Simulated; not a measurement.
**GeNHO (triplet): relaxing a cheap start**

Aim: relax a generated start of GeNHO (triplet) and see which bonds hold.

Method: UKS PBE0/def2-TZVP; program: unnamed code, Gaussian basis.

### 1 Starting geometry

4 atoms, charge 0, spin multiplicity 3.

Atoms are counted from 1 here; the program's logs count them from 0.

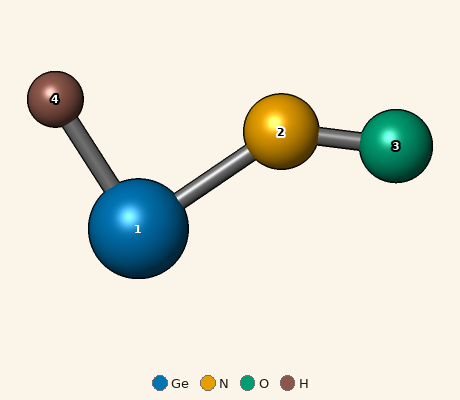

As it starts; germanium blue, nitrogen amber, oxygen teal, hydrogen brown; atoms are numbered from 1 in the order of the file.

The start was built by rule and, where that kept it together, relaxed with GFN2-xTB. Sticks and bond lists go by distance. No spin-orbit coupling is included. 

### 2 Relaxation

in.yaml reads:

```yaml
crystal:
  periodic: [false, false, false]
  atoms:
    - {symbol: Ge, position_ang: [-0.658662, -0.159486, -0.001524]}
    - {symbol: N, position_ang: [1.022024, 0.547947, 0.004288]}
    - {symbol: O, position_ang: [2.173986, 0.159187, 0.002679]}
    - {symbol: H, position_ang: [-1.242576, 1.352540, 0.007707]}
basis:
  gaussian: {orbitals: def2-TZVP}
magnetization: {spin_polarized: true, initial_magnetization: 2}
hamiltonian: {xc: pbe0}
relax: {f_tol: 0.004, max_steps: 80}
```

Command:

```bash
$ dft run in.yaml --threads 1 --pin off --events-out ev --progress --plain --max-ram 2176MiB
```

The program printed (excerpt; [...] marks lines left out):

```text
Functional definition: PBE0
  name "PBE0"
  cite "Adamo & Barone, J. Chem. Phys. 110, 6158 (1999) doi:10.1063/1.478522"
  cite "Perdew, Burke & Ernzerhof, Phys. Rev. Lett. 77, 3865 (1996) doi:10.1103/PhysRevLett.77.3865"
  parent pbe
[...]
751 factors; their error is unknown
[...]
mean field -60058.79325106 eV, -2207.1199426641 hartree, gradient 1.3e-5 eV, S^2 2.008637; 1 other end points of the search recorded, 0 dependent functions left out
[...]
reference -60058.79327119 eV, -2207.1199434042 hartree; 25, 23 occupied and 91, 93 virtual orbitals, 751 factors
relax step   1: F+E_penalty+E_count = -60058.79325106 eV  Δ(F+E_penalty+E_count) = +0.000e0 eV  max|allowed force component| = 3.209e0 eV/Å  Δτ_max = 0.0000 Å  (43 SCF iters, accepted)
[...]
relax step   5: F+E_penalty+E_count = -60058.91319036 eV  Δ(F+E_penalty+E_count) = -8.876e-4 eV  max|allowed force component| = 6.901e-2 eV/Å  Δτ_max = 0.0089 Å  (38 SCF iters, accepted)
[...]
relax step   6: F+E_penalty+E_count = -60058.91345166 eV  Δ(F+E_penalty+E_count) = -2.613e-4 eV  max|allowed force component| = 3.037e-3 eV/Å  Δτ_max = 0.0058 Å  (39 SCF iters, accepted)
751 factors; their error is unknown
mean field -60058.91345166 eV, -2207.1243599549 hartree, gradient 4.6e-5 eV, S^2 2.008128; 2 other end points of the search recorded, 0 dependent functions left out
[...]
reference -60058.91347191 eV, -2207.1243606989 hartree; 25, 23 occupied and 91, 93 virtual orbitals, 751 factors
Total energy: -60058.91347191 eV, -2207.1243606989 hartree
Atom 0 at    -0.681935    -0.146191    -0.001457 Å, force    -0.000156     0.001101     0.000007 eV/Å
Atom 1 at     1.092113     0.610458     0.004742 Å, force    -0.001453     0.000841     0.000004 eV/Å
Atom 2 at     2.166727     0.111069     0.002366 Å, force     0.003037    -0.001472    -0.000007 eV/Å
Atom 3 at    -1.282133     1.324853     0.007500 Å, force    -0.001428    -0.000471    -0.000004 eV/Å
Dipole moment:    -0.300357    -0.082969    -0.000760 e Å
```

Run time: 39 s. Hardware: 1 thread of Intel Xeon Platinum 8488C, shared host; peak memory 0.25 GiB.

Along the way:

```
step  energy from step 1 (eV)  largest force component (eV/Å)
   1                   0.0000                          3.2086
   2                  -0.0766                          1.4530
   3                  -0.1142                          0.3103
   4                  -0.1191                          0.0680
   5                  -0.1199                          0.0690
   6                  -0.1202                          0.0030
```

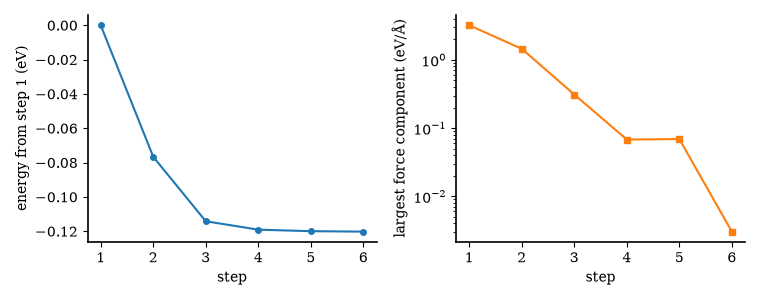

Energy and largest force along the relaxation.

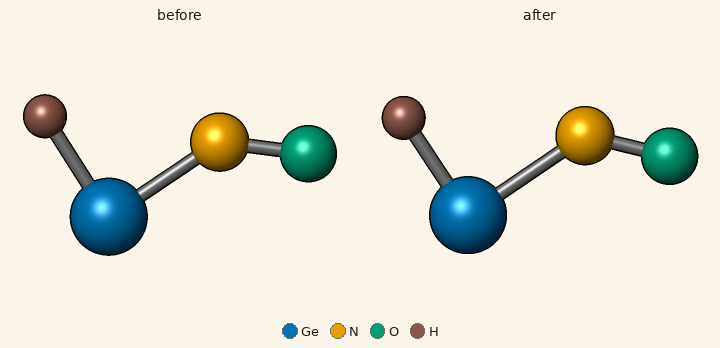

Before and after, at one scale.

Distances of close pairs at the start and the end, largest changes first:

```
  bond  before (Å)  after (Å)  change (Å)
Ge1–N2       1.824      1.929      +0.105
Ge1–H4       1.621      1.589      -0.032
 N2–O3       1.216      1.185      -0.031
```

Mulliken charges at the end point, from the report:

```
atom  value (e)
 Ge1       0.20
  N2      -0.06
  O3      -0.14
  H4      -0.01
```

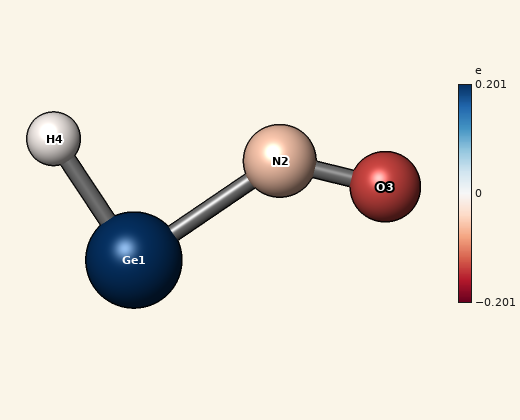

Mulliken charges at the end point, from the report, as colours on the atoms.

At the end: Bond lengths: Ge1–N2 1.929 Å, Ge1–H4 1.589 Å, N2–O3 1.185 Å. Angles: N2–Ge1–H4 89.1°, Ge1–N2–O3 132.0°.

### 3 What came out

```
                  quantity           value
                     steps               6
             energy gained        0.120 eV
shift from the start (rms)         0.060 Å
              total energy  -60058.9135 eV
             dipole moment          1.50 D
                      ⟨S²⟩           2.008
```

What this shows: The bonds of the start are those of the end. Ge1–N2 went from 1.824 to 1.929 Å. No vibrations were run, so this is a stationary point, not a proven minimum, and this spin need not be the ground state's.
